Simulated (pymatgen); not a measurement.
# VF₄: X-ray and neutron lines compared

VF₄ (space group P2₁/c, No. 14); a = 7.135 Å, b = 4.843 Å, c = 7.296 Å and β = 103.4° (computed by DFT). The two patterns below are simulations from the same structure, for Cu Kα radiation (1.5418 Å) and neutrons of 1.494 Å (without magnetic scattering). The axis d doesn’t depend on the wavelength, so lines of the same planes stand at the same place.

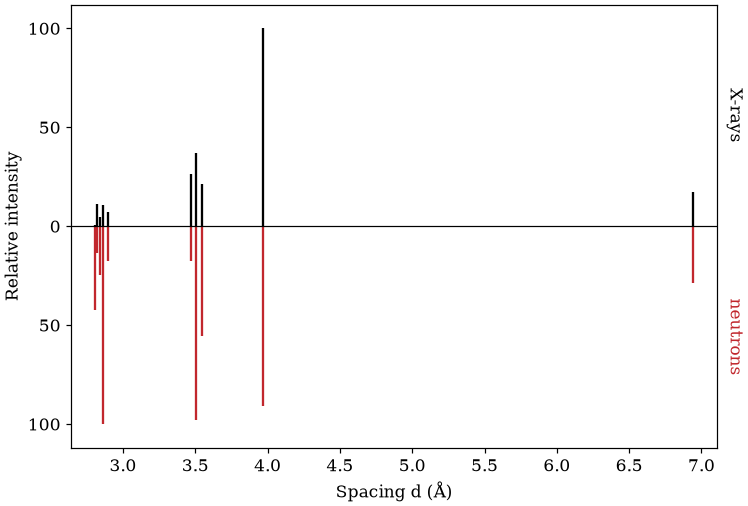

In the range that both cover, (110) (d = 3.972 Å) is the strongest line with X-rays and (012) (d = 2.863 Å) with neutrons. (012) goes from 11 % with X-rays to 100 % with neutrons. X-rays scatter from electrons, so V with 23 of them outweighs F with 9, and the atoms' scattering falls off towards small d. Neutrons scatter from nuclei, without such a fall-off, and with scattering lengths that have nothing to do with the number of electrons: −0.4 fm for V and 5.7 fm for F. The negative sign of V means a phase opposite to that of the other nuclei. Both patterns are scaled to their strongest line in the range shown; lines under about 0.5 % are missing. Whether VF₄ takes this structure at room conditions isn't tested here.

Measured cost of the runs behind these results (pymatgen, VF4), all on 1 thread of Arm Neoverse N1, shared host:

| run | wall time |
| --- | --- |
| X-ray powder pattern | 2.6 s |
| neutron powder pattern | 3.1 s |
